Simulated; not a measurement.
# Sc_Ga in GaN (F-43m), charge 0, part 2 of 2

Aim: the structure, spin and electronic states of Sc_Ga in GaN (F-43m) with charge 0. The model is a cell of 54 host atoms with 1 Ga taken out and 1 Sc put in.

Plane-wave PAW DFT, r2SCAN; relaxation and single points of a defect supercell.

So far: Set-up; Relaxing the atoms, r2SCAN.

## Step 3: Levels and charges at this geometry

Level of this step: plane-wave PAW DFT, r2SCAN; single point of a neutral defect supercell on the structure relaxed with r2SCAN; PAW set soft_1.

This run also reports how far each state near the gap is spread.

The input, q0.point/input.yaml:

```yaml
crystal:
  checkpoint: "../q0.relax.run"
  host: checkpoint
basis:
  ecutwfc: 500
  xc_grid: 2
hamiltonian:
  xc: r2scan
  pseudopotentials: { kind: paw, paw: { folder: soft_1 } }
kpoints:
  mp_grid: { grid: [2, 2, 2], shift: [0.5, 0.5, 0.5] }
scf:
  occupations: { method: fixed }
  max_iter: 100
output:
  forces: true
  eigenvalues: true
  charged_corrections:
    epsilon: 6.0
    static_epsilon: 10.56
    defect_position: [0.333333, 0.666667, 0.666667]
  eigenstates: { localisation: true }
  populations: true
  band_densities: [{ bands: [v1, v1] }, { bands: [c1, c1] }]
  write_density: true
  write_potential: true
  volumetric_format: npy
checkpoint:
  read: "../q0.relax.run"
  write: "../q0.point.run"
  compress: false
  write_wavefunctions: false
  write_every: 100000
```

Command:

```sh
$ dft run input.yaml --threads 4 --pin off --max-ram 7536MiB --backend cpu --events-out ev --progress --plain --runs-dir out
```

Numbers of over 12 decimals in the logs are rounded to 6 here.

The program printed:

```text
[...]
crystal.checkpoint: the structure is that of <dir>, a `relax` run, at its step 4: its result, under r2scan at a charge of 0 e; 54 atoms read, 0 with a starting moment; crystal.structure_sha256 for this input is
[...]
Crystal: 54 atoms, lattice volume = 614.353 Å³
Basis set: ecut = 500 eV, 15593 PW (Γ), exchange–correlation on 144×144×144 points (8 copies of the dense FFT grid, shifted against one another)
Bands: 296, of which v1, the nominal top of the filled ones, is band 242 counted from 1 (241 counted from 0)
Symmetry: 1 space group operations
[...]
k-points: 4 of 8 (time reversal used)
[...]
SCF iter   1: F=—  HF=-111114.261549 eV  |F-HF|=—  |Δ(HF+E_count)|=         —  Δρ=9.44e-7  dr2=5.73e-9  dr2_τ=4.54e-10  ethr=3.74e-12  ⟨swp⟩=3.0  Hψ=2922  notcnv=0
[...]
SCF iter   2: F=-111114.261549 eV  HF=-111114.261549 eV  |F-HF|=1.37e-9  |Δ(HF+E_count)|=   2.53e-9  Δρ=6.22e-7  dr2=2.72e-9  dr2_τ=4.32e-11  ethr=1.18e-12  ⟨swp⟩=5.0  Hψ=5056  notcnv=0
SCF 1 converged in 2 iterations: F = -111114.261549 eV  dr2 = 2.72e-9
[...]
SCF converged after 2 iterations
Free energy (F): -111114.261549 eV
[...]
Internal energy: -111114.261549 eV  (E = F + TS)
E sigma→0 (E₀):  -111114.261549 eV
Fermi energy:    9.403154 eV
[...]
--- Forces (eV/Å), atoms counted from 1 ---
  atom   1  Ga     0.00605136    -0.00037364    -0.00199263
  atom   2  N     -0.00405435     0.00077861     0.00348766
  [... 2 atoms left out ...]
  atom   5  Ga     0.00095504    -0.00154077    -0.00713764
  [... 7 atoms left out ...]
  atom  13  Ga     0.00415714    -0.00216697    -0.00194148
  [... 3 atoms left out ...]
  atom  17  Ga     0.00576166    -0.00030333    -0.00228497
  atom  18  N     -0.00004932    -0.00462471    -0.00675735
  [... 6 atoms left out ...]
  atom  25  Ga    -0.00219837     0.00750623    -0.00742131
  [... 3 atoms left out ...]
  atom  29  Ga    -0.00001635     0.00183561    -0.00968069
  atom  30  N      0.00060647     0.00266026     0.00138411
  [... 3 atoms left out ...]
  atom  34  N      0.00136090     0.00046989     0.00170392
  atom  35  Sc     0.00157891     0.00342039     0.00433425
  atom  36  N     -0.00329238    -0.00027046     0.00256912
  [... 18 atoms left out ...]
  max |Σ_I F_I| component: 2.89e-3 eV/Å
--- Band table (eV) ---
[...]
[... further k-points left out ...]
--- Löwdin populations: 54 sites ---
  site symbol       q [e]
     0     Ga     12.1656
     1      N      5.8057
  [... 2 atoms left out ...]
     4     Ga     12.1811
  [... 7 atoms left out ...]
    12     Ga     12.1811
  [... 3 atoms left out ...]
    16     Ga     12.1808
    17      N      5.8122
  [... 6 atoms left out ...]
    24     Ga     12.1810
  [... 3 atoms left out ...]
    28     Ga     12.1806
    29      N      5.8123
  [... 3 atoms left out ...]
    33      N      5.8124
    34     Sc      9.9028
    35      N      5.8127
  [... 18 atoms left out ...]
  spilling = 0.001689 (of n_electrons = 484.000000)
--- Band densities, each state counted as filled ---
  window                                       electrons  max residual (eV)  cut levels
  bands: [v1, v1]                               2.000000             1.1e-9           1
  bands: [c1, c1]                               2.000000             9.2e-6           0
```

Elapsed: 46 s, on 4 threads of Arm Neoverse V2, shared host; peak memory 4.3 GiB.

States next to the filling edge at the first k-point, on the run's own zero (eigenstates.tsv). The participation number counts the atoms that a state is spread over, of 54; bands count from 0.

| spin | band | energy (eV) | occupation | participation | largest share on | share |
| --- | --- | --- | --- | --- | --- | --- |
| both | 236 | 8.774 | 2.00 | 25.6 | N18 | 0.09 |
| both | 237 | 8.801 | 2.00 | 18.8 | N36 | 0.17 |
| both | 238 | 8.995 | 2.00 | 33.7 | N34 | 0.06 |
| both | 239 | 8.996 | 2.00 | 33.7 | N18 | 0.05 |
| both | 240 | 9.403 | 2.00 | 33.9 | N40 | 0.04 |
| both | 241 | 9.403 | 2.00 | 33.9 | N2 | 0.04 |
| both | 242 | 12.408 | 0.00 | 52.8 | N10 | 0.02 |
| both | 243 | 13.912 | 0.00 | 27.2 | Sc35 | 0.14 |
| both | 244 | 13.995 | 0.00 | 19.2 | Sc35 | 0.20 |
| both | 245 | 13.995 | 0.00 | 19.1 | Sc35 | 0.20 |
| both | 246 | 14.221 | 0.00 | 51.3 | N10 | 0.03 |

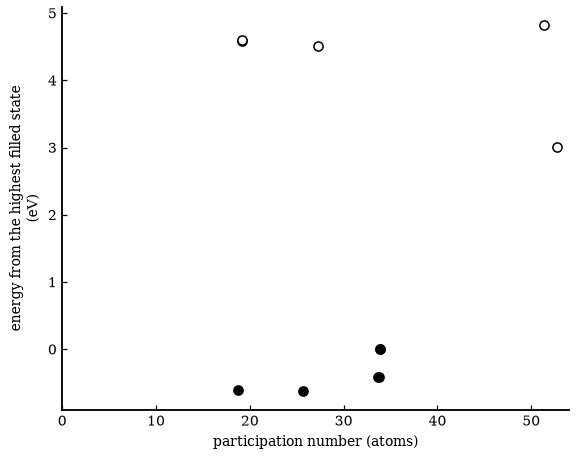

States next to the filling edge at the first k-point: energy against spread. Filled marks are occupied, open marks empty.

Under r2SCAN at the first k-point of a 2×2×2 shifted mesh, the highest filled state is spread over 34 of 54 atoms, and the lowest empty one, 3.00 eV above it, is spread over 53 of 54 atoms.

Valence electrons by atom (Löwdin), nearest atoms first, with the excess over far atoms of the same element, which can also hold differences between inequivalent host sites (the log counts sites from 0):

| atom | distance from the centre (Å) | electrons | excess |
| --- | --- | --- | --- |
| Sc35 | 0.00 | 9.903 | - |
| N18 | 2.04 | 5.812 | 0.005 |
| N30 | 2.05 | 5.812 | 0.005 |
| N36 | 2.05 | 5.813 | 0.006 |
| N34 | 2.05 | 5.812 | 0.005 |
| Ga17 | 3.20 | 12.181 | 0.017 |
| Ga13 | 3.20 | 12.181 | 0.018 |
| Ga5 | 3.20 | 12.181 | 0.018 |

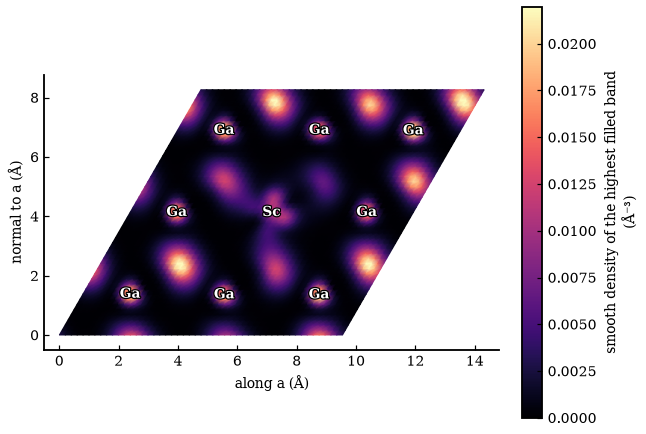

Smooth density of the highest filled band in the ac plane at fractional y = 0.667, through the centre, with atoms of Ga and Sc within 0.45 Å of it.

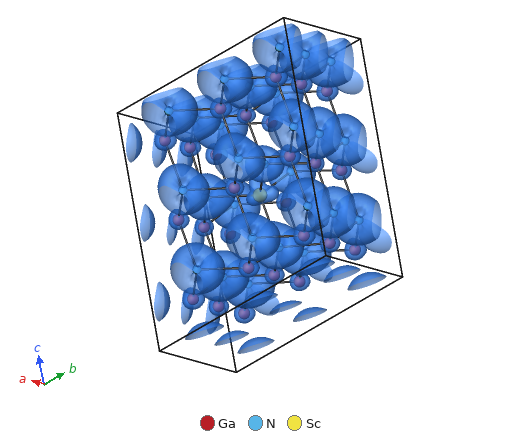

Surface of smooth density of the highest filled band = 0.0066 Å⁻³, which holds about 70 % of the integral of its size.

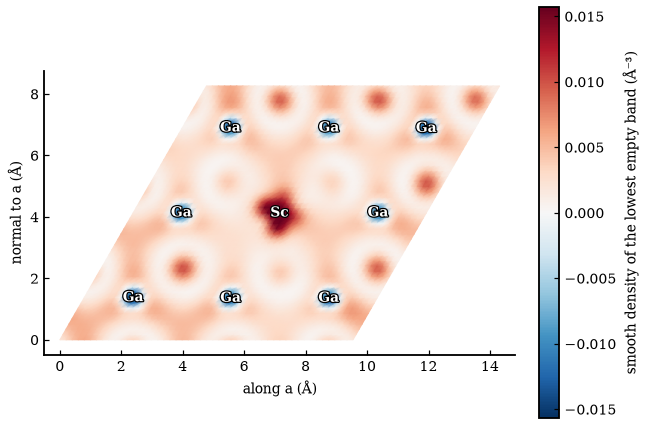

Smooth density of the lowest empty band in the ac plane at fractional y = 0.667, through the centre, with atoms of Ga and Sc within 0.45 Å of it.

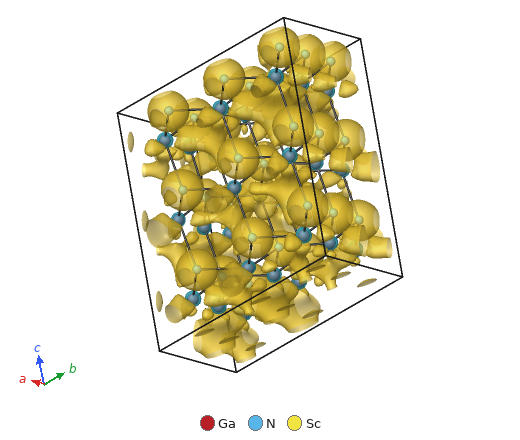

Surfaces of smooth density of the lowest empty band = ±0.0046 Å⁻³, which hold about 50 % of the integral of its size. The two colours are the two signs.

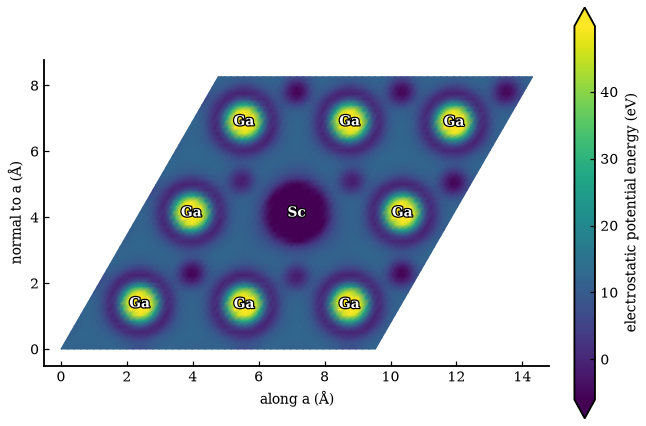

Electrostatic potential energy in the ac plane at fractional y = 0.667, through the centre, with atoms of Ga and Sc within 0.45 Å of it. With pseudopotentials it is smooth inside the atoms' cores, unlike the true potential.

## Step 4: What came out

```json
{
 "charge": "0",
 "total moment": "none, the run has no spin polarisation",
 "energy gained in the first finished relaxation of this state as set up": "1.79 eV, from the randomly displaced start",
 "largest displacement from the ideal sites": "0.10 Å",
 "neighbours of Sc35": "N 2.05, N 2.05, N 2.05, N 2.05, Ga 3.20, Ga 3.20, Ga 3.20, Ga 3.20, Ga 3.20, Ga 3.20, Ga 3.20, Ga 3.20, Ga 3.20, Ga 3.20 Å",
 "move of Sc35 off its site": "0.00 Å",
 "highest filled state at the first k-point": "spread over 34 of 54 atoms",
 "lowest empty state at the first k-point": "3.00 eV above it, spread over 53 of 54 atoms"
}
```

What this shows: At charge 0 the cell relaxes by 1.79 eV from its start (a figure that depends in part on that start) in its first finished relaxation; after the last one (r2SCAN) atoms stand up to 0.10 Å from the ideal sites; at the first k-point the highest filled state is spread over 34 of 54 atoms and the lowest empty one lies 3.00 eV above it. place-levels (r2SCAN) holds charge 0 at 0 μB, and puts (0/−1) at 2.20 eV (with band filling) above the valence top, with a gap of 2.17 eV. The energy fell by 1.795 eV from the randomly displaced start; against the sites as typed, N34 ends farthest off, by 0.10 Å, once the mean shift is taken out. Limits: r2SCAN makes the gap too small and tends to spread out bound carriers.

[Logs are printed without paths, hosts, clocks, repeated set-up lines and the standing remarks that a program may print on its own settings, such as how far it seeks lower states.]

[Hosts, paths, dates, database ids (printed as entryN), source tags and the programs' standing remarks are cut or masked in the printed files.]

[A defect's name tells the site on which it was built; relaxed atoms can leave that site.]

[For some hosts the program warned that the k-mesh of the response run may be too coarse for force constants and the static dielectric constant; such warnings are not shown here.]
